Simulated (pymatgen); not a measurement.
# X-ray and neutron powder patterns of TiFeH

TiFeH, orthorhombic, space group Pmma (No. 51), a = 4.278 Å, b = 2.905 Å and c = 4.558 Å (computed by DFT). The two patterns below are simulations from the same structure, for X-rays of 1.2398 Å and neutrons of 2.41 Å (without magnetic scattering). The axis Q = 4π sin θ/λ doesn’t depend on the wavelength, so lines of the same planes stand at the same place.

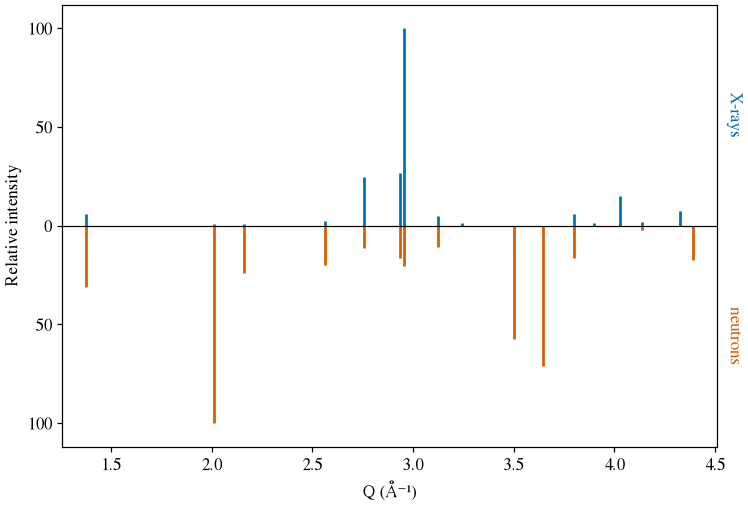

In the range that both cover, (111) (d = 2.126 Å) is the strongest line with X-rays and (101) (d = 3.119 Å) with neutrons. (101) goes from 1 % with X-rays to 100 % with neutrons. (111) goes from 100 % with X-rays to 21 % with neutrons. X-rays scatter from electrons, so Fe with 26 of them outweighs H with 1, and the atoms' scattering falls off towards high Q. Neutrons scatter from nuclei, without such a fall-off, and with scattering lengths that have nothing to do with the number of electrons: 9.4 fm for Fe, −3.4 fm for Ti and −3.7 fm for H. The negative sign of Ti and H means a phase opposite to that of the other nuclei. Both patterns are scaled to their strongest line in the range shown; lines under about 1 % are missing. The run says nothing on whether this crystal structure is the stable one.

Measured cost of the runs behind these results (pymatgen, TiFeH), all on 1 thread of Arm Neoverse V2, shared host:

| run | wall time |
| --- | --- |
| X-ray powder pattern | 1.2 s |
| neutron powder pattern | 1.4 s |
